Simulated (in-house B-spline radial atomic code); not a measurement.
# Am³⁶⁺: binding energies from hole states

Wanted: ΔSCF binding energies of Am³⁶⁺.

The numbers are computed with in-house B-spline radial atomic code version 1 (Dirac-Hartree-Fock, average of configuration, Fermi nucleus, basis-set limit), except any that are marked as measured or tabulated.

## Step 1: Starting point

- element: americium (Z = 95)
- charge: +36
- electrons: 59
- configuration: [Kr] 4d10 4f13
- Hamiltonian: Dirac-Coulomb
- nucleus: Fermi, rms radius 5.905 fm

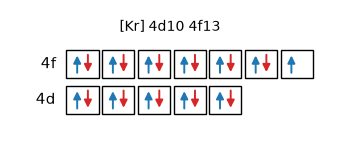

Occupation of the outer shells (arrows by Hund's rule).

The boxes draw the filling by Hund's rule, which heavy ions in jj coupling don't follow; these runs average over all states of the configuration.

Settings of the run:

```ini
Z = 95
electrons = 59.0
configuration = [Kr] 4d10 4f13
hamiltonian = dirac
method = hf
spin_polarised = False
nucleus = fermi
rms_radius = 5.9048
mass_number = 243
atomic_mass = 243.061379889
speed_of_light = 137.035999084
```

From the earlier run of the reference: total energy -29831.283382 hartree. Levels, eight at most:

| orbital | occupation | energy (eV) | <r> (bohr) |
| --- | --- | --- | --- |
| 3d5/2 | 6 | -5115.32 | 0.1347 |
| 4s1/2 | 2 | -2770.53 | 0.3002 |
| 4p1/2 | 2 | -2593.07 | 0.2975 |
| 4p3/2 | 4 | -2298.77 | 0.3304 |
| 4d3/2 | 4 | -2016.82 | 0.3235 |
| 4d5/2 | 6 | -1961.76 | 0.3332 |
| 4f5/2 | 5.57143 | -1596.55 | 0.3131 |
| 4f7/2 | 7.42857 | -1581.55 | 0.3176 |

## Step 2: The 1s hole

The settings differ from step 1 so:

```diff
@@ -1,4 +1,4 @@
 Z = 95
-electrons = 59.0
-configuration = [Kr] 4d10 4f13
+electrons = 58.0
+configuration = 1s1 2s2 2p6 3s2 3p6 3d10 4s2 4p6 4d10 4f13
 hamiltonian = dirac
```

The program writes no log. Results of the run, from its result record (rounded, main fields):

```text
status: converged
iterations: 9
energy [hartree]: {"total": -25162.5163515, "kinetic": 30780.2390734, "nuclear": -63360.8596354, "coulomb": 7788.17286924, "exact_exchange": -370.068658691}
breit [hartree]: {"gaunt": 24.86304, "retardation": -3.290717, "frequency_dependence": -0.6441781}
qed [hartree]: {"self_energy": 24.57035, "uehling": -6.225705, "wichmann_kroll": 0.3434705}
total_with_corrections [hartree]: -25122.8655449
orbitals [hartree, bohr; first row names the columns]:
  - ["name", "occ", "eps", "<r>"]
  - ["1s1/2", 1.0, -4739.6838, 0.012992]
  - ["2s1/2", 2.0, -945.35595, 0.053278]
  - ["2p1/2", 2.0, -919.68879, 0.042776]
  - ["2p3/2", 4.0, -747.73404, 0.053397]
  - ["3s1/2", 2.0, -278.56584, 0.13838]
  - ["3p1/2", 2.0, -265.46271, 0.12932]
  - ["3p3/2", 4.0, -224.83901, 0.14813]
  - ["3d3/2", 4.0, -202.62458, 0.12739]
  - ["3d5/2", 6.0, -194.49702, 0.13295]
  - ["4s1/2", 2.0, -105.51562, 0.29644]
  - ["4p1/2", 2.0, -99.236527, 0.29271]
  - ["4p3/2", 4.0, -87.909181, 0.32549]
  - ["4d3/2", 4.0, -77.420281, 0.31799]
  - ["4d5/2", 6.0, -75.275957, 0.32772]
  - ["4f5/2", 5.5714, -61.593119, 0.30708]
  - ["4f7/2", 7.4286, -61.003589, 0.31159]
sum_r [bohr^k]: {"-1": 667.0748, "1": 12.59799, "2": 3.918994}
energy_minus_base [hartree]: 4668.76703
energy_minus_base_with_corrections [hartree]: 4638.4903
```

Wall time 1.2 s (1 thread, shared host).

energy_minus_base is the energy less that of the reference run.

## Step 3: The 2s hole

The settings differ from step 2 so:

```diff
@@ -2,3 +2,3 @@
 electrons = 58.0
-configuration = 1s1 2s2 2p6 3s2 3p6 3d10 4s2 4p6 4d10 4f13
+configuration = 1s2 2s1 2p6 3s2 3p6 3d10 4s2 4p6 4d10 4f13
 hamiltonian = dirac
```

From the record:

```text
status: converged
iterations: 9
energy [hartree]: {"total": -28906.8393639, "kinetic": 35783.2777074, "nuclear": -72225.3719891, "coulomb": 7953.60839651, "exact_exchange": -418.353478738}
breit [hartree]: {"gaunt": 43.95913, "retardation": -4.619205, "frequency_dependence": -1.210867}
qed [hartree]: {"self_energy": 36.48813, "uehling": -9.549544, "wichmann_kroll": 0.529048}
total_with_corrections [hartree]: -28841.2063428
orbitals [hartree, bohr; first row names the columns]:
  - ["name", "occ", "eps", "<r>"]
  - ["1s1/2", 2.0, -4691.1143, 0.013015]
  - ["2s1/2", 1.0, -939.73563, 0.053717]
  - ["2p1/2", 2.0, -908.33574, 0.043187]
  - ["2p3/2", 4.0, -741.19301, 0.053736]
  - ["3s1/2", 2.0, -277.06687, 0.13886]
  - ["3p1/2", 2.0, -263.60361, 0.13007]
  - ["3p3/2", 4.0, -223.81705, 0.14868]
  - ["3d3/2", 4.0, -202.36336, 0.12767]
  - ["3d5/2", 6.0, -194.33388, 0.13318]
  - ["4s1/2", 2.0, -105.11981, 0.29739]
  - ["4p1/2", 2.0, -98.7492, 0.29399]
  - ["4p3/2", 4.0, -87.636153, 0.32642]
  - ["4d3/2", 4.0, -77.3445, 0.31839]
  - ["4d5/2", 6.0, -75.226848, 0.32802]
  - ["4f5/2", 5.5714, -61.652575, 0.3068]
  - ["4f7/2", 7.4286, -61.061038, 0.31131]
sum_r [bohr^k]: {"-1": 760.4473, "1": 12.57545, "2": 3.92386}
energy_minus_base [hartree]: 924.444018
energy_minus_base_with_corrections [hartree]: 920.149498
```

It took 1.3 s on 1 thread, shared host.

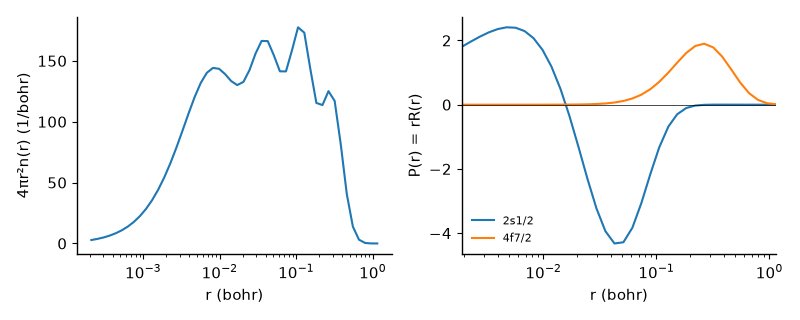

Radial density (left) and the radial functions of 2s1/2, 4f7/2 (right).

On the record's full grid the radial density has clear maxima near r = 0.0082, 0.035, 0.11, 0.27 bohr.

## Step 4: The 2p1/2 hole

In configurations, a minus sign after the shell means j = l − 1/2 and a plus sign j = l + 1/2; the count of electrons follows.

The settings differ from step 3 so:

```diff
@@ -2,3 +2,3 @@
 electrons = 58.0
-configuration = 1s2 2s1 2p6 3s2 3p6 3d10 4s2 4p6 4d10 4f13
+configuration = 1s2 2s2 2p-1 2p+4 3s2 3p6 3d10 4s2 4p6 4d10 4f13
 hamiltonian = dirac
```

From the record:

```text
status: converged
iterations: 9
energy [hartree]: {"total": -28938.3435433, "kinetic": 35834.4151141, "nuclear": -72279.814617, "coulomb": 7926.47780071, "exact_exchange": -419.421841124}
breit [hartree]: {"gaunt": 42.11142, "retardation": -4.431423, "frequency_dependence": -1.18744}
qed [hartree]: {"self_energy": 38.63357, "uehling": -10.10384, "wichmann_kroll": 0.5564759}
total_with_corrections [hartree]: -28872.7249305
orbitals [hartree, bohr; first row names the columns]:
  - ["name", "occ", "eps", "<r>"]
  - ["1s1/2", 2.0, -4696.6652, 0.013004]
  - ["2s1/2", 2.0, -939.62819, 0.053538]
  - ["2p1/2", 1.0, -912.30137, 0.043319]
  - ["2p3/2", 4.0, -743.69982, 0.053645]
  - ["3s1/2", 2.0, -277.5694, 0.13878]
  - ["3p1/2", 2.0, -263.53135, 0.12993]
  - ["3p3/2", 4.0, -224.12383, 0.14852]
  - ["3d3/2", 4.0, -202.30847, 0.12768]
  - ["3d5/2", 6.0, -194.4952, 0.13304]
  - ["4s1/2", 2.0, -105.24377, 0.29711]
  - ["4p1/2", 2.0, -98.742244, 0.29397]
  - ["4p3/2", 4.0, -87.715986, 0.32616]
  - ["4d3/2", 4.0, -77.333673, 0.31842]
  - ["4d5/2", 6.0, -75.269344, 0.32781]
  - ["4f5/2", 5.5714, -61.637727, 0.30688]
  - ["4f7/2", 7.4286, -61.048242, 0.31136]
sum_r [bohr^k]: {"-1": 761.0325, "1": 12.58146, "2": 3.922872}
energy_minus_base [hartree]: 892.939839
energy_minus_base_with_corrections [hartree]: 888.63091
```

It took 1.2 s on 1 thread, shared host.

## Step 5: The 2p3/2 hole

The settings differ from step 4 so:

```diff
@@ -2,3 +2,3 @@
 electrons = 58.0
-configuration = 1s2 2s2 2p-1 2p+4 3s2 3p6 3d10 4s2 4p6 4d10 4f13
+configuration = 1s2 2s2 2p-2 2p+3 3s2 3p6 3d10 4s2 4p6 4d10 4f13
 hamiltonian = dirac
```

From the record:

```text
status: converged
iterations: 9
energy [hartree]: {"total": -29103.6230865, "kinetic": 36477.5633791, "nuclear": -73114.8388754, "coulomb": 7956.89004591, "exact_exchange": -423.23763602}
breit [hartree]: {"gaunt": 43.82483, "retardation": -4.425817, "frequency_dependence": -0.9278298}
qed [hartree]: {"self_energy": 38.65972, "uehling": -10.20853, "wichmann_kroll": 0.5633367}
total_with_corrections [hartree]: -29036.0985853
orbitals [hartree, bohr; first row names the columns]:
  - ["name", "occ", "eps", "<r>"]
  - ["1s1/2", 2.0, -4690.3014, 0.01301]
  - ["2s1/2", 2.0, -937.99421, 0.053591]
  - ["2p1/2", 2.0, -909.19986, 0.043196]
  - ["2p3/2", 3.0, -742.37634, 0.053933]
  - ["3s1/2", 2.0, -277.30369, 0.13888]
  - ["3p1/2", 2.0, -263.63381, 0.13006]
  - ["3p3/2", 4.0, -223.70902, 0.14857]
  - ["3d3/2", 4.0, -202.42381, 0.12763]
  - ["3d5/2", 6.0, -194.22605, 0.13324]
  - ["4s1/2", 2.0, -105.1742, 0.29729]
  - ["4p1/2", 2.0, -98.756769, 0.29398]
  - ["4p3/2", 4.0, -87.611823, 0.32648]
  - ["4d3/2", 4.0, -77.361538, 0.31833]
  - ["4d5/2", 6.0, -75.204844, 0.32811]
  - ["4f5/2", 5.5714, -61.654678, 0.30679]
  - ["4f7/2", 7.4286, -61.061414, 0.31131]
sum_r [bohr^k]: {"-1": 769.8236, "1": 12.57587, "2": 3.924168}
energy_minus_base [hartree]: 727.660296
energy_minus_base_with_corrections [hartree]: 725.257256
```

Wall time 1.2 s (1 thread, shared host).

## Step 6: The 3s hole

The settings differ from step 5 so:

```diff
@@ -2,3 +2,3 @@
 electrons = 58.0
-configuration = 1s2 2s2 2p-2 2p+3 3s2 3p6 3d10 4s2 4p6 4d10 4f13
+configuration = 1s2 2s2 2p6 3s1 3p6 3d10 4s2 4p6 4d10 4f13
 hamiltonian = dirac
```

From the record:

```text
status: converged
iterations: 9
energy [hartree]: {"total": -29560.9424785, "kinetic": 36815.3895367, "nuclear": -74013.2290923, "coulomb": 8070.68036209, "exact_exchange": -433.783284986}
breit [hartree]: {"gaunt": 46.10559, "retardation": -4.817783, "frequency_dependence": -1.178926}
qed [hartree]: {"self_energy": 38.31752, "uehling": -10.03899, "wichmann_kroll": 0.5547409}
total_with_corrections [hartree]: -29491.9628649
orbitals [hartree, bohr; first row names the columns]:
  - ["name", "occ", "eps", "<r>"]
  - ["1s1/2", 2.0, -4679.4296, 0.013014]
  - ["2s1/2", 2.0, -932.09169, 0.053759]
  - ["2p1/2", 2.0, -901.30192, 0.043346]
  - ["2p3/2", 4.0, -735.52418, 0.053929]
  - ["3s1/2", 1.0, -276.05016, 0.13978]
  - ["3p1/2", 2.0, -261.3156, 0.13076]
  - ["3p3/2", 4.0, -222.00623, 0.14949]
  - ["3d3/2", 4.0, -200.57636, 0.12859]
  - ["3d5/2", 6.0, -192.75621, 0.13407]
  - ["4s1/2", 2.0, -104.76483, 0.298]
  - ["4p1/2", 2.0, -98.370816, 0.29506]
  - ["4p3/2", 4.0, -87.324313, 0.3275]
  - ["4d3/2", 4.0, -77.049723, 0.31969]
  - ["4d5/2", 6.0, -74.967564, 0.32923]
  - ["4f5/2", 5.5714, -61.65537, 0.30727]
  - ["4f7/2", 7.4286, -61.071238, 0.31171]
sum_r [bohr^k]: {"-1": 779.2768, "1": 12.53169, "2": 3.928165}
energy_minus_base [hartree]: 270.340904
energy_minus_base_with_corrections [hartree]: 269.392976
```

Run time: 1.2 s. Hardware: 1 thread, shared host.

## Step 7: The 3p1/2 hole

The settings differ from step 6 so:

```diff
@@ -2,3 +2,3 @@
 electrons = 58.0
-configuration = 1s2 2s2 2p6 3s1 3p6 3d10 4s2 4p6 4d10 4f13
+configuration = 1s2 2s2 2p6 3s2 3p-1 3p+4 3d10 4s2 4p6 4d10 4f13
 hamiltonian = dirac
```

From the record:

```text
status: converged
iterations: 9
energy [hartree]: {"total": -29575.2074783, "kinetic": 36836.8245605, "nuclear": -74039.1219991, "coulomb": 8061.44138554, "exact_exchange": -434.351425359}
breit [hartree]: {"gaunt": 45.73517, "retardation": -4.783394, "frequency_dependence": -1.187476}
qed [hartree]: {"self_energy": 38.80871, "uehling": -10.16761, "wichmann_kroll": 0.5609923}
total_with_corrections [hartree]: -29506.2027898
orbitals [hartree, bohr; first row names the columns]:
  - ["name", "occ", "eps", "<r>"]
  - ["1s1/2", 2.0, -4680.5126, 0.013013]
  - ["2s1/2", 2.0, -932.83337, 0.053708]
  - ["2p1/2", 2.0, -901.45966, 0.04338]
  - ["2p3/2", 4.0, -736.05583, 0.053916]
  - ["3s1/2", 2.0, -275.52361, 0.13944]
  - ["3p1/2", 1.0, -262.1831, 0.13111]
  - ["3p3/2", 4.0, -222.5153, 0.14936]
  - ["3d3/2", 4.0, -200.39192, 0.12853]
  - ["3d5/2", 6.0, -193.0282, 0.13399]
  - ["4s1/2", 2.0, -104.8787, 0.29805]
  - ["4p1/2", 2.0, -98.289394, 0.29486]
  - ["4p3/2", 4.0, -87.374205, 0.32736]
  - ["4d3/2", 4.0, -77.060472, 0.31962]
  - ["4d5/2", 6.0, -74.997703, 0.32909]
  - ["4f5/2", 5.5714, -61.627726, 0.30741]
  - ["4f7/2", 7.4286, -61.093719, 0.3115]
sum_r [bohr^k]: {"-1": 779.5522, "1": 12.53635, "2": 3.928183}
energy_minus_base [hartree]: 256.075904
energy_minus_base_with_corrections [hartree]: 255.153051
```

Run time: 1.2 s. Hardware: 1 thread, shared host.

## Step 8: The 3p3/2 hole

The settings differ from step 7 so:

```diff
@@ -2,3 +2,3 @@
 electrons = 58.0
-configuration = 1s2 2s2 2p6 3s2 3p-1 3p+4 3d10 4s2 4p6 4d10 4f13
+configuration = 1s2 2s2 2p6 3s2 3p-2 3p+3 3d10 4s2 4p6 4d10 4f13
 hamiltonian = dirac
```

From the record:

```text
status: converged
iterations: 9
energy [hartree]: {"total": -29614.0961492, "kinetic": 36989.4968729, "nuclear": -74245.7892695, "coulomb": 8078.07666505, "exact_exchange": -435.880417652}
breit [hartree]: {"gaunt": 46.09924, "retardation": -4.782939, "frequency_dependence": -1.115586}
qed [hartree]: {"self_energy": 38.82223, "uehling": -10.19599, "wichmann_kroll": 0.562824}
total_with_corrections [hartree]: -29544.668378
orbitals [hartree, bohr; first row names the columns]:
  - ["name", "occ", "eps", "<r>"]
  - ["1s1/2", 2.0, -4678.9197, 0.013014]
  - ["2s1/2", 2.0, -932.05597, 0.053725]
  - ["2p1/2", 2.0, -901.06743, 0.043346]
  - ["2p3/2", 4.0, -735.13337, 0.053976]
  - ["3s1/2", 2.0, -275.22226, 0.13948]
  - ["3p1/2", 2.0, -261.5208, 0.13079]
  - ["3p3/2", 3.0, -222.33142, 0.14995]
  - ["3d3/2", 4.0, -200.47138, 0.12866]
  - ["3d5/2", 6.0, -192.47063, 0.13411]
  - ["4s1/2", 2.0, -104.82523, 0.29821]
  - ["4p1/2", 2.0, -98.359968, 0.29512]
  - ["4p3/2", 4.0, -87.276739, 0.32723]
  - ["4d3/2", 4.0, -77.029484, 0.31979]
  - ["4d5/2", 6.0, -74.937653, 0.3294]
  - ["4f5/2", 5.5714, -61.648808, 0.30737]
  - ["4f7/2", 7.4286, -61.034267, 0.31201]
sum_r [bohr^k]: {"-1": 781.7281, "1": 12.5271, "2": 3.928115}
energy_minus_base [hartree]: 217.187233
energy_minus_base_with_corrections [hartree]: 216.687463
```

Wall time 1.2 s (1 thread, shared host).

## Step 9: The 3d3/2 hole

The settings differ from step 8 so:

```diff
@@ -2,3 +2,3 @@
 electrons = 58.0
-configuration = 1s2 2s2 2p6 3s2 3p-2 3p+3 3d10 4s2 4p6 4d10 4f13
+configuration = 1s2 2s2 2p6 3s2 3p6 3d-3 3d+6 4s2 4p6 4d10 4f13
 hamiltonian = dirac
```

From the record:

```text
status: converged
iterations: 9
energy [hartree]: {"total": -29636.3592027, "kinetic": 37015.2647008, "nuclear": -74279.6891577, "coulomb": 8064.61671673, "exact_exchange": -436.551462469}
breit [hartree]: {"gaunt": 46.23791, "retardation": -4.827149, "frequency_dependence": -1.171031}
qed [hartree]: {"self_energy": 38.91696, "uehling": -10.19684, "wichmann_kroll": 0.5629394}
total_with_corrections [hartree]: -29566.7981267
orbitals [hartree, bohr; first row names the columns]:
  - ["name", "occ", "eps", "<r>"]
  - ["1s1/2", 2.0, -4678.8318, 0.013015]
  - ["2s1/2", 2.0, -932.72572, 0.053726]
  - ["2p1/2", 2.0, -901.38131, 0.043343]
  - ["2p3/2", 4.0, -735.97678, 0.053936]
  - ["3s1/2", 2.0, -275.92936, 0.13938]
  - ["3p1/2", 2.0, -261.53425, 0.13074]
  - ["3p3/2", 4.0, -222.61079, 0.14934]
  - ["3d3/2", 3.0, -200.91468, 0.12915]
  - ["3d5/2", 6.0, -193.17166, 0.13393]
  - ["4s1/2", 2.0, -104.90251, 0.29801]
  - ["4p1/2", 2.0, -98.390058, 0.295]
  - ["4p3/2", 4.0, -87.381548, 0.32735]
  - ["4d3/2", 4.0, -77.02527, 0.31917]
  - ["4d5/2", 6.0, -75.020028, 0.329]
  - ["4f5/2", 5.5714, -61.588765, 0.30764]
  - ["4f7/2", 7.4286, -61.101232, 0.31143]
sum_r [bohr^k]: {"-1": 782.0849, "1": 12.53811, "2": 3.928755}
energy_minus_base [hartree]: 194.92418
energy_minus_base_with_corrections [hartree]: 194.557714
```

Run time: 1.2 s. Hardware: 1 thread, shared host.

## Step 10: Results

| hole | ΔSCF (eV) | with Breit, QED, recoil (eV) | −ε of the parent (eV) | −ε less ΔSCF (eV) |
| --- | --- | --- | --- | --- |
| 1s | 127043.6 | 126219.8 | 127131.2 | 87.62 |
| 2s | 25155.4 | 25038.5 | 25201.0 | 45.64 |
| 2p1/2 | 24298.1 | 24180.9 | 24349.6 | 51.47 |
| 2p3/2 | 19800.6 | 19735.3 | 19845.6 | 45.00 |
| 3s | 7356.35 | 7330.56 | 7376.21 | 19.86 |
| 3p1/2 | 6968.18 | 6943.07 | 6989.56 | 21.38 |
| 3p3/2 | 5909.97 | 5896.37 | 5928.08 | 18.12 |
| 3d3/2 | 5304.16 | 5294.19 | 5325.68 | 21.52 |

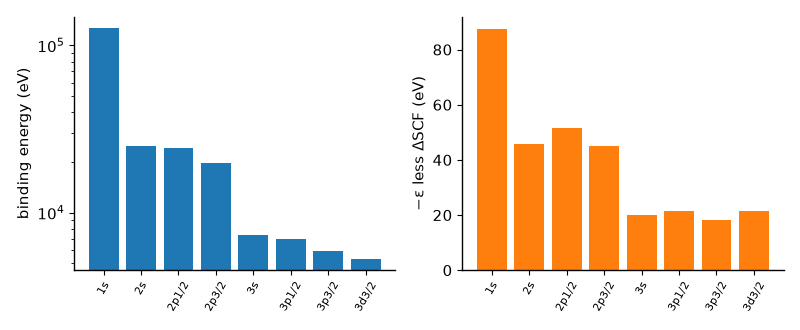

Binding energies (left) and their distance from the parent's orbital energies (right).

Every ΔSCF value lies below −ε, since the other electrons relax into the hole: by 87.6 eV for 1s and 21.52 eV for 3d3/2. The difference of the 1s and 2p3/2 holes gives a Kα1 line at 106484.5 eV for this charge state (with Breit, QED and recoil). The spin-orbit splitting of the 2p hole is 4445.62 eV with those corrections. Values are for the free ion, measured from the vacuum level.
